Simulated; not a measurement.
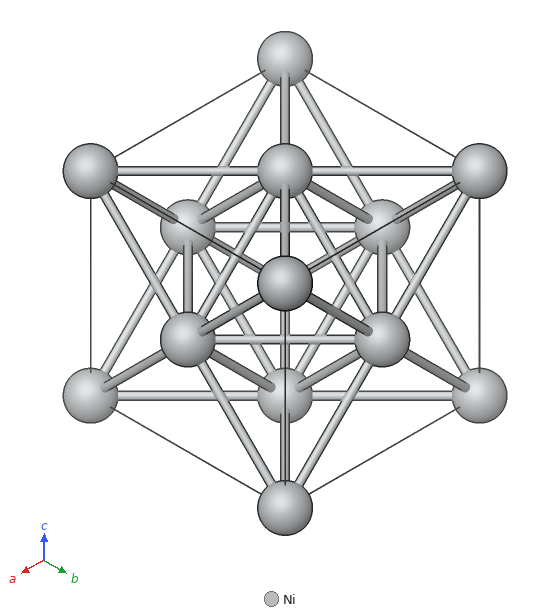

The structure above is drawn in ball-and-stick style and viewed along [111]. Thin lines show the conventional unit cell, with boundary atoms drawn in all their periodic places.

The box has a = 3.512 Å, b = 3.512 Å, c = 3.512 Å, α = 90.00°, β = 90.00°, γ = 90.00°.

The composition is Ni.

Identify the Bravais lattice.

Face-centred cubic.

What kind of network do the bonds form?

The bonds build a three-dimensional framework.

Provenance: a structure as deposited in the Crystallography Open Database. Earlier steps of the study may have refined or changed the cell and positions. The program was used for an electronic-structure calculation on it.

Run time: the run behind this (2 atoms in its input) took 1.2 s on 4 threads (processor not recorded). The program was a development build.
